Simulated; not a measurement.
# Geometry relaxation, with input and output: MoTe2 (part 1 of 2)

MoTe2 (3 atoms in the cell), computed with DFT PBE+D3(BJ), scalar-relativistic, plane waves, PAW, no spin polarisation.

The structure was made by swapping elements on the sites of another compound; it need not be a known phase. It belongs to a series of runs on one base structure; here: S -> Te on all its sites, cell and atoms relaxed.

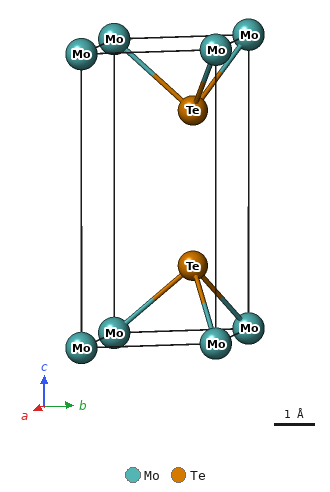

Figure 1. The starting structure (ball-and-stick view of the cell of the calculation, seen slightly off an axis). Near neighbours in the crystal (not all of them lie inside the picture): Mo has 6 Te at 2.68 Å; Te has 3 Mo at 2.68 Å.

**Input file**
```yaml
crystal:
  lattice:
    - [3.5229122779, 0.0, 0.0]
    - [-1.7614561389, 3.050931528, 0.0]
    - [0.0, 0.0, 7.4332913859]
  atoms:
    - { symbol: Mo, position: [0.0, 0.0, 0.0] }
    - { symbol: Te, position: [0.3333333333, 0.6666666667, 0.2357701862] }
    - { symbol: Te, position: [0.3333333333, 0.6666666667, 0.7642298138] }
basis:
  ecutwfc: 420
kpoints:
  mp_grid: { grid: [6, 6, 4] }
hamiltonian:
  xc: pbe
  dispersion: d3bj
scf:
  occupations: { method: gaussian, width: 0.1 }
output:
  forces: true
  stress: true
  eigenvalues: true
relax:
  adjacent_minimum: "off"
  f_tol: 0.05
  max_steps: 60
  cell: { stress_tol: 0.5 }
```

Command:
```bash
dft run input.yaml --threads 1 --pin off --max-ram 2560MiB --backend cpu --events-out ev --progress --plain --runs-dir out
```

**What the program printed**
```
Engine: dft, x86_64-unknown-linux-gnu
Pseudopotentials: kind: paw
Pseudopotential: Mo, paw, valence charge 14, recommended cutoff 420 eV (normal), Mo.paw
Pseudopotential: Te, paw, valence charge 16, recommended cutoff 420 eV (normal), Te.paw
Functional definition: PBE
  parameter kappa = 0.804
  parameter beta = 0.06672455060314922
  exchange = pbe_x(kappa = kappa, mu = beta*pi^2/3)
  correlation = pbe_c(beta = beta)
Crystal: 3 atoms, lattice volume = 79.894 Å³
Basis set: ecut = 420 eV, 1555 PW (Γ), exchange–correlation on 48×48×100 points (8 copies of the dense FFT grid, shifted against one another)
Bands: 28, of which v1, the nominal top of the filled ones, is band 23 counted from 1 (22 counted from 0)
Symmetry: 12 space group operations
Space group: P-6m2 (ITA 187), of the structure as read, at distance tolerance 4.3e-5 Å
k-points: 21 of 144 (time reversal used)
Non-local potential: Mo, projectors of the file, l = 0: 3, l = 1: 2, l = 2: 2, l = 3: 1
Non-local potential: Te, projectors of the file, l = 0: 2, l = 1: 2, l = 2: 2, l = 3: 2
PAW form: soft (Blöchl's): semilocal exchange-correlation on the pseudo side does not see the compensation charge
PAW one-centre angular grid: Mo, 590 points (default); XC on 64 Gauss nodes
PAW one-centre angular grid: Te, 590 points (default); XC on 64 Gauss nodes
Initial density: superposition of atomic densities (neutral atoms: chi_scale 0, normalization atom), corrected by the library's trained network
Initial wavefunctions: pseudopotential atomic-orbital guess
Functional: x = pbe(κ = 0.804, μ = 0.2195149727645171), c = pbe(β = 0.06672455060314922)
SCF iter   1: F=—  HF=-18918.098154 eV  |F-HF|=—  |Δ(HF+E_count)|=         —  Δρ=4.40e-3  dr2=7.55e-3  ethr=1.77e-3  ⟨swp⟩=6.0  Hψ=2507  notcnv=0
preconditioner: auto → Resta (q_TF=auto, 2.488 Å⁻¹)  ε∞=6.4  [insulator: Δε(μ)=0.941 eV  Ē_g=7.555 eV  σ=0.100 eV  W_gap=1.00  n_scr=22 (ndim 8)  ℏωp=17.6 eV  f_vac=0.101  D(μ)=0.00/eV (n_scr^D=0)  ε∞_Penn≈6.4]
SCF iter   2: F=—  HF=-18918.102274 eV  |F-HF|=—  |Δ(HF+E_count)|=   4.12e-3  Δρ=2.57e-3  dr2=2.46e-3  ethr=1.64e-5  ⟨swp⟩=2.1  Hψ=915  notcnv=0
SCF iter   3: F=—  HF=-18918.104555 eV  |F-HF|=—  |Δ(HF+E_count)|=   2.28e-3  Δρ=9.94e-4  dr2=2.24e-3  ethr=5.34e-6  ⟨swp⟩=2.0  Hψ=806  notcnv=0
SCF iter   4: F=—  HF=-18918.104357 eV  |F-HF|=—  |Δ(HF+E_count)|=   1.97e-4  Δρ=2.41e-4  dr2=5.45e-5  ethr=4.87e-6  ⟨swp⟩=2.0  Hψ=627  notcnv=0
SCF iter   5: F=—  HF=-18918.104393 eV  |F-HF|=—  |Δ(HF+E_count)|=   3.58e-5  Δρ=7.32e-5  dr2=1.59e-5  ethr=1.18e-7  ⟨swp⟩=2.0  Hψ=737  notcnv=0
SCF iter   6: F=—  HF=-18918.104399 eV  |F-HF|=—  |Δ(HF+E_count)|=   5.41e-6  Δρ=3.03e-5  dr2=2.33e-6  ethr=3.45e-8  ⟨swp⟩=2.0  Hψ=712  notcnv=0
SCF iter   7: F=-18918.104400 eV  HF=-18918.104400 eV  |F-HF|=2.47e-7  |Δ(HF+E_count)|=   1.65e-6  Δρ=8.46e-6  dr2=8.82e-8  ethr=2.17e-10  ⟨swp⟩=8.3  Hψ=2771  notcnv=0
SCF 1 converged in 7 iterations: F = -18918.104400 eV  dr2 = 8.82e-8
  greatest PAW one-centre occupation: 0.998 electrons in one spin orbital (limit 2), on the Mo atom at site 0 (counted from 0), in its partial waves of l = 0
relax step   1: F+E_penalty+E_count = -18918.10440042 eV  Δ(F+E_penalty+E_count) = +0.000e0 eV  max|allowed force component| = 7.958e-1 eV/Å  Δτ_max = 0.0000 Å  P = +2.768 GPa  Ω = 79.894 Å³  (7 SCF iters, dr2 threshold 1.00e-7 eV, accepted)
Crystal: 3 atoms, lattice volume = 78.310 Å³
Basis set: ecut = 420 eV, 1525 PW (Γ), exchange–correlation on 48×48×100 points (8 copies of the dense FFT grid, shifted against one another)
Initial density: handed on by an earlier stage of this run
Initial wavefunctions: those handed on with the density
iter 1 solved again at ethr=6.57e-4 eV; its pass at ethr=3.10e-3 eV (dr2=3.02e-1 eV) is discarded
SCF iter   1: F=—  HF=-18917.864929 eV  |F-HF|=—  |Δ(HF+E_count)|=         —  Δρ=1.44e-2  dr2=3.00e-1  ethr=6.57e-4  ⟨swp⟩=1.0  Hψ=3378  notcnv=0
preconditioner: auto → Resta (q_TF=auto, 2.497 Å⁻¹)  ε∞=7.2  [insulator: Δε(μ)=0.389 eV  Ē_g=7.161 eV  σ=0.100 eV  W_gap=0.99  n_scr=24 (ndim 8)  ℏωp=17.8 eV  f_vac=0.053  D(μ)=0.02/eV (n_scr^D=0)  ε∞_Penn≈7.2]
SCF iter   2: F=—  HF=-18917.841621 eV  |F-HF|=—  |Δ(HF+E_count)|=   2.33e-2  Δρ=8.32e-3  dr2=1.36e-1  ethr=6.53e-4  ⟨swp⟩=2.0  Hψ=768  notcnv=0
SCF iter   3: F=—  HF=-18917.830385 eV  |F-HF|=—  |Δ(HF+E_count)|=   1.12e-2  Δρ=4.51e-3  dr2=1.44e-2  ethr=2.96e-4  ⟨swp⟩=1.7  Hψ=714  notcnv=0  defer=1
SCF iter   4: F=—  HF=-18917.828677 eV  |F-HF|=—  |Δ(HF+E_count)|=   1.71e-3  Δρ=7.74e-4  dr2=5.52e-4  ethr=3.13e-5  ⟨swp⟩=2.0  Hψ=775  notcnv=0  defer=1
SCF iter   5: F=—  HF=-18917.828683 eV  |F-HF|=—  |Δ(HF+E_count)|=   6.40e-6  Δρ=1.80e-4  dr2=3.92e-5  ethr=1.20e-6  ⟨swp⟩=2.0  Hψ=741  notcnv=0  defer=1
SCF iter   6: F=—  HF=-18917.828708 eV  |F-HF|=—  |Δ(HF+E_count)|=   2.46e-5  Δρ=4.91e-5  dr2=5.79e-6  ethr=8.52e-8  ⟨swp⟩=2.0  Hψ=749  notcnv=0  defer=1
SCF iter   7: F=—  HF=-18917.828711 eV  |F-HF|=—  |Δ(HF+E_count)|=   3.12e-6  Δρ=1.48e-5  dr2=3.51e-7  ethr=1.26e-8  ⟨swp⟩=2.0  Hψ=741  notcnv=0  defer=1
SCF iter   8: F=-18917.828711 eV  HF=-18917.828711 eV  |F-HF|=2.28e-8  |Δ(HF+E_count)|=   3.23e-7  Δρ=4.55e-6  dr2=1.99e-8  ethr=6.52e-10  ⟨swp⟩=8.7  Hψ=2461  notcnv=0
SCF 2 converged in 8 iterations: F = -18917.828711 eV  dr2 = 1.99e-8
relax step   2: F+E_penalty+E_count = -18917.82871146 eV  Δ(F+E_penalty+E_count) = +2.757e-1 eV  max|allowed force component| = 1.892e0 eV/Å  Δτ_max = 0.1925 Å  P = -5.662 GPa  Ω = 78.310 Å³  energy of the carried Pulay correction = +2.973e-4 eV  (8 SCF iters, dr2 threshold 3.00e-7 eV, rejected (line search))
Crystal: 3 atoms, lattice volume = 80.826 Å³
iter 1 solved again at ethr=3.95e-4 eV; its pass at ethr=3.10e-3 eV (dr2=1.82e-1 eV) is discarded
SCF iter   1: F=—  HF=-18918.179117 eV  |F-HF|=—  |Δ(HF+E_count)|=         —  Δρ=1.15e-2  dr2=1.83e-1  ethr=3.95e-4  ⟨swp⟩=1.0  Hψ=3423  notcnv=0
preconditioner: auto → Resta (q_TF=auto, 2.484 Å⁻¹)  ε∞=6.7  [insulator: Δε(μ)=0.964 eV  Ē_g=7.361 eV  σ=0.100 eV  W_gap=1.00  n_scr=24 (ndim 8)  ℏωp=17.5 eV  f_vac=0.108  D(μ)=0.00/eV (n_scr^D=0)  ε∞_Penn≈6.7]
SCF iter   2: F=—  HF=-18918.160524 eV  |F-HF|=—  |Δ(HF+E_count)|=   1.86e-2  Δρ=6.09e-3  dr2=5.73e-2  ethr=3.95e-4  ⟨swp⟩=2.1  Hψ=769  notcnv=0
SCF iter   3: F=—  HF=-18918.154895 eV  |F-HF|=—  |Δ(HF+E_count)|=   5.63e-3  Δρ=3.41e-3  dr2=8.02e-3  ethr=1.25e-4  ⟨swp⟩=1.8  Hψ=642  notcnv=0
SCF iter   4: F=—  HF=-18918.153911 eV  |F-HF|=—  |Δ(HF+E_count)|=   9.85e-4  Δρ=6.13e-4  dr2=4.15e-4  ethr=1.74e-5  ⟨swp⟩=2.0  Hψ=726  notcnv=0
SCF iter   5: F=—  HF=-18918.153988 eV  |F-HF|=—  |Δ(HF+E_count)|=   7.74e-5  Δρ=1.54e-4  dr2=4.50e-5  ethr=9.02e-7  ⟨swp⟩=2.0  Hψ=762  notcnv=0
SCF iter   6: F=—  HF=-18918.154018 eV  |F-HF|=—  |Δ(HF+E_count)|=   2.95e-5  Δρ=5.14e-5  dr2=8.03e-6  ethr=9.78e-8  ⟨swp⟩=2.0  Hψ=755  notcnv=0
SCF iter   7: F=—  HF=-18918.154026 eV  |F-HF|=—  |Δ(HF+E_count)|=   8.27e-6  Δρ=1.50e-5  dr2=3.03e-7  ethr=1.75e-8  ⟨swp⟩=2.0  Hψ=743  notcnv=0
SCF iter   8: F=—  HF=-18918.154024 eV  |F-HF|=—  |Δ(HF+E_count)|=   2.21e-6  Δρ=3.95e-6  dr2=1.39e-8  ethr=6.58e-10  ⟨swp⟩=2.1  Hψ=770  notcnv=0
SCF iter   9: F=-18918.154024 eV  HF=-18918.154024 eV  |F-HF|=0.00e0  |Δ(HF+E_count)|=   2.10e-8  Δρ=1.18e-6  dr2=1.23e-9  ethr=6.52e-12  ⟨swp⟩=7.6  Hψ=2294  notcnv=0
SCF 3 converged in 9 iterations: F = -18918.154024 eV  dr2 = 1.23e-9
relax step   3: F+E_penalty+E_count = -18918.15402387 eV  Δ(F+E_penalty+E_count) = -4.962e-2 eV  max|allowed force component| = 1.156e-1 eV/Å  Δτ_max = 0.0299 Å  P = -0.612 GPa  Ω = 80.826 Å³  energy of the carried Pulay correction = -1.722e-4 eV  (9 SCF iters, accepted)
Crystal: 3 atoms, lattice volume = 80.621 Å³
Basis set: ecut = 420 eV, 1543 PW (Γ), exchange–correlation on 48×48×100 points (8 copies of the dense FFT grid, shifted against one another)
iter 1 solved again at ethr=2.76e-6 eV; its pass at ethr=3.10e-3 eV (dr2=1.27e-3 eV) is discarded
SCF iter   1: F=—  HF=-18918.155526 eV  |F-HF|=—  |Δ(HF+E_count)|=         —  Δρ=7.73e-4  dr2=1.27e-3  ethr=2.76e-6  ⟨swp⟩=2.5  Hψ=2912  notcnv=0
preconditioner: auto → Resta (q_TF=auto, 2.485 Å⁻¹)  ε∞=6.6  [insulator: Δε(μ)=0.957 eV  Ē_g=7.440 eV  σ=0.100 eV  W_gap=1.00  n_scr=24 (ndim 8)  ℏωp=17.5 eV  f_vac=0.107  D(μ)=0.00/eV (n_scr^D=0)  ε∞_Penn≈6.6]
SCF iter   2: F=—  HF=-18918.155424 eV  |F-HF|=—  |Δ(HF+E_count)|=   1.02e-4  Δρ=4.58e-4  dr2=3.06e-4  ethr=2.75e-6  ⟨swp⟩=2.0  Hψ=667  notcnv=0
SCF iter   3: F=—  HF=-18918.155389 eV  |F-HF|=—  |Δ(HF+E_count)|=   3.45e-5  Δρ=2.12e-4  dr2=3.61e-5  ethr=6.65e-7  ⟨swp⟩=2.0  Hψ=702  notcnv=0
SCF iter   4: F=—  HF=-18918.155382 eV  |F-HF|=—  |Δ(HF+E_count)|=   6.98e-6  Δρ=4.73e-5  dr2=2.26e-6  ethr=7.85e-8  ⟨swp⟩=2.0  Hψ=766  notcnv=0
SCF iter   5: F=-18918.155383 eV  HF=-18918.155383 eV  |F-HF|=1.53e-7  |Δ(HF+E_count)|=   1.59e-7  Δρ=1.17e-5  dr2=1.57e-7  ethr=6.52e-10  ⟨swp⟩=7.0  Hψ=2600  notcnv=0
SCF 4 converged in 5 iterations: F = -18918.155383 eV  dr2 = 1.57e-7
relax step   4: F+E_penalty+E_count = -18918.15538267 eV  Δ(F+E_penalty+E_count) = -1.359e-3 eV  max|allowed force component| = 1.428e-3 eV/Å  Δτ_max = 0.0088 Å  P = +0.026 GPa  Ω = 80.621 Å³  energy of the carried Pulay correction = -1.344e-4 eV  (5 SCF iters, dr2 threshold 3.00e-7 eV, accepted)
Basis set: ecut = 420 eV, 1543 PW (Γ), exchange–correlation on 48×48×108 points (8 copies of the dense FFT grid, shifted against one another)
Initial wavefunctions: pseudopotential atomic-orbital guess (no wavefunctions were taken with the density)
iter 1 solved again at ethr=1.64e-7 eV; its pass at ethr=3.10e-3 eV (dr2=7.53e-5 eV) is discarded
SCF iter   1: F=—  HF=-18918.155046 eV  |F-HF|=—  |Δ(HF+E_count)|=         —  Δρ=1.63e-4  dr2=6.65e-7  ethr=1.64e-7  ⟨swp⟩=4.0  Hψ=4126  notcnv=0
preconditioner: auto → Resta (q_TF=auto, 2.485 Å⁻¹)  ε∞=6.6  [insulator: Δε(μ)=0.951 eV  Ē_g=7.443 eV  σ=0.100 eV  W_gap=1.00  n_scr=24 (ndim 8)  ℏωp=17.5 eV  f_vac=0.107  D(μ)=0.00/eV (n_scr^D=0)  ε∞_Penn≈6.6]
SCF iter   2: F=—  HF=-18918.155389 eV  |F-HF|=—  |Δ(HF+E_count)|=   3.43e-4  Δρ=8.26e-5  dr2=2.36e-7  ethr=1.45e-9  ⟨swp⟩=2.1  Hψ=786  notcnv=0
SCF iter   3: F=—  HF=-18918.155509 eV  |F-HF|=—  |Δ(HF+E_count)|=   1.20e-4  Δρ=1.03e-5  dr2=1.69e-7  ethr=5.13e-10  ⟨swp⟩=2.1  Hψ=771  notcnv=0
SCF iter   4: F=—  HF=-18918.155509 eV  |F-HF|=—  |Δ(HF+E_count)|=   3.58e-7  Δρ=3.55e-6  dr2=2.27e-8  ethr=3.66e-10  ⟨swp⟩=2.0  Hψ=644  notcnv=0
SCF iter   5: F=—  HF=-18918.155509 eV  |F-HF|=—  |Δ(HF+E_count)|=   7.61e-8  Δρ=1.18e-6  dr2=3.40e-9  ethr=4.94e-11  ⟨swp⟩=2.0  Hψ=737  notcnv=0
SCF iter   6: F=-18918.155509 eV  HF=-18918.155509 eV  |F-HF|=4.73e-11  |Δ(HF+E_count)|=   7.21e-9  Δρ=3.40e-7  dr2=3.12e-10  ethr=6.52e-12  ⟨swp⟩=6.0  Hψ=2222  notcnv=0
SCF 5 converged in 6 iterations: F = -18918.155509 eV  dr2 = 3.12e-10
relax step   5: F+E_penalty+E_count = -18918.15550950 eV  Δ(F+E_penalty+E_count) = -1.268e-4 eV  max|allowed force component| = 1.430e-3 eV/Å  Δτ_max = 0.0000 Å  P = +0.025 GPa  Ω = 80.621 Å³  stress off target by 4.71e-2 GPa  SCF on the basis re-selected at this cell (its energy is not comparable with the rows above)  (6 SCF iters)
```

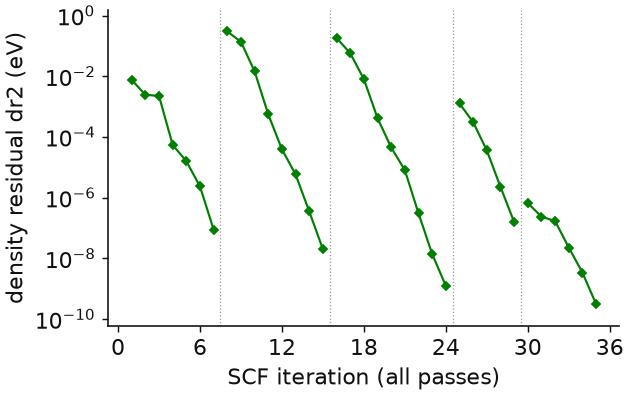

Figure 2. Convergence of the self-consistent field: density residual dr2 against the SCF iteration. The dotted lines part the SCF passes of the relaxation: geometry steps, rejected trials and re-solves on a re-selected basis. The 5 passes take 5 to 9 iterations each, 35 in all.

Cost: the PBE+D3(BJ) cell relaxation behind this (3 atoms in its input) needed 11 s (wall time) on one thread of Intel Xeon 6975P-C (Granite Rapids), with a peak memory of 0.4 GiB. The host was shared with other jobs. The program was a development build.
